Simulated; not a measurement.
Input structure:

```cif
data_structure
_symmetry_space_group_name_H-M 'P 1'
_symmetry_Int_Tables_number 1
_cell_length_a 4.0024
_cell_length_b 4.0024
_cell_length_c 6.5778
_cell_angle_alpha 90.000
_cell_angle_beta 90.000
_cell_angle_gamma 120.000
_cell_volume 91.25
loop_
_atom_site_label
_atom_site_type_symbol
_atom_site_fract_x
_atom_site_fract_y
_atom_site_fract_z
_atom_site_occupancy
Al1 Al 0.33333 0.66667 0.00068 1
Al2 Al 0.66667 0.33333 0.50068 1
As1 As 0.33333 0.66667 0.37532 1
As2 As 0.66667 0.33333 0.87532 1
```

**What crystal do these data define?**

The formula is AlAs. Space group P6_3mc (No. 186), lattice primitive hexagonal. It belongs to the family called wurtzite. One cell contains 2 Al, 2 As, 4 atoms in all. The Al atoms are each bonded to four As in a tetrahedral arrangement at 2.45 to 2.46 Å. Each As atom has four Al in a tetrahedral arrangement at 2.45 to 2.46 Å around it. The bonds build a three-dimensional framework.

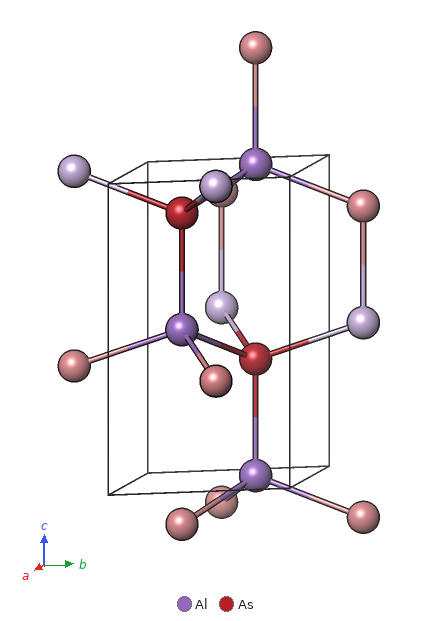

Crystal structure, ball-and-stick style, seen slightly off an axis. The parallelepiped is the conventional unit cell. Neighbours across the faces are drawn wherever a bond reaches them, in fainter colours.

The initial geometry was a structure listed in the Materials Project. Earlier steps of the study may have refined or changed the cell and positions. An electronic-structure calculation with the program was run on it.

The PBE single point behind this (4 atoms in its input) took 6.5 s on one thread of Intel Xeon at 2.5 GHz (Skylake/Cascade Lake), with a peak memory of 0.33 GiB. Launch command: `dft run input.yaml --threads 1 --pin off --max-ram 2560MiB --backend cpu --events-out ev --progress --plain --runs-dir out`. The host was shared, so the time is rough. The program was a development build.
